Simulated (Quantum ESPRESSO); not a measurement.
# Bands of CuI along high-symmetry lines

Marshite (CuI), cubic, space group F4̄3m (No. 216), with a = 6.063 Å. The plot shows bands computed with PBEsol in Quantum ESPRESSO (a plane-wave cutoff of 544 eV and 8 × 8 × 8 k-points). Zero is the top of the valence band.

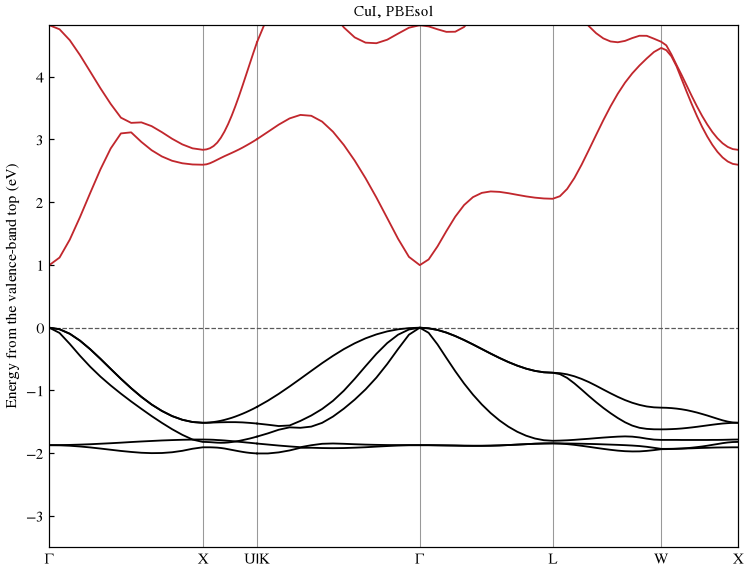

Both band edges lie at Γ on this path. The gap is 1.00 eV and direct on this path, to within 0.01 eV. The uppermost set of filled bands, five in number, spans 2.0 eV on these lines. PBEsol as a rule gives too small a gap, so the measured one is probably larger. No spin–orbit coupling is included, which for I changes the bands noticeably.

| point | highest filled (eV) | lowest empty (eV) | difference (eV) |
| --- | --- | --- | --- |
| Γ | 0.00 | 1.00 | 1.00 |
| X | −1.52 | 2.60 | 4.11 |
| U | −1.26 | 3.01 | 4.27 |
| K | −1.26 | 3.01 | 4.27 |
| L | −0.72 | 2.06 | 2.77 |
| W | −1.27 | 4.46 | 5.73 |

Measured cost of this study's runs, whether or not they are used above (Quantum ESPRESSO's pw.x, PBEsol, CuI, 2 atoms, cutoff 544.2 eV), all on 4 MPI ranks of Arm Neoverse N1, shared host:

| run | k-mesh | wall time |
| --- | --- | --- |
| SCF | 8×8×8 | 19 s |
| bands at fixed density | – | 35 s |

Each time is that of one step. Some steps read the files of earlier runs, which need not all be listed here.

[This study's Quantum ESPRESSO runs used version 7.5.]
